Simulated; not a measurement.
# How much light does one layer of WTeSe absorb?

A sheet of WTeSe, a = 3.437 Å in the plane. Its cell was built from a single layer of WTe₂, with the Te of the upper face replaced by Se. The run used PBE, from independent transitions between the bands, on a mesh of 21 × 21 × 1 k-points, with Gaussian lines of 0.25 eV full width. The curve is for a free sheet in a vacuum, with light falling on it at a right angle.

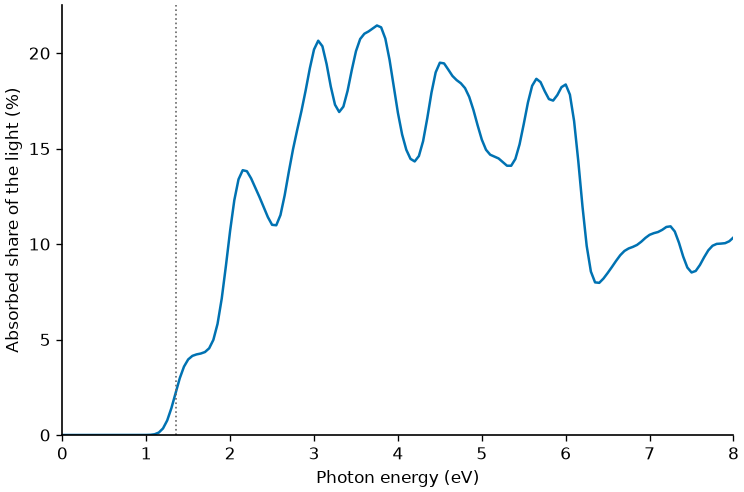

The dotted line marks the smallest vertical gap on the mesh, 1.35 eV. In the range drawn absorption is strongest at 3.8 eV, where the sheet takes up 21.4 % of the light. The first maximum lies at 2.2 eV with 13.9 %.

The attraction between electron and hole, which binds excitons especially strongly in sheets, is left out. Local fields are left out too. Two errors of the gap work against each other: PBE as a rule makes it too small, and leaving out spin–orbit coupling, which is sizeable for W and Te, as a rule makes it too large. Whether the sheet is stable in this form isn't tested.

Unless a measurement is named, the values are calculated.

Run time: 86 s on 4 threads of Intel Xeon Platinum 8259CL at 2.50GHz (Skylake/Cascade Lake), shared host (SCF and optical response, PBE, TeWSe, 3 atoms, k-mesh 8×8×1, cutoff 420 eV, dense mesh 21×21×1).
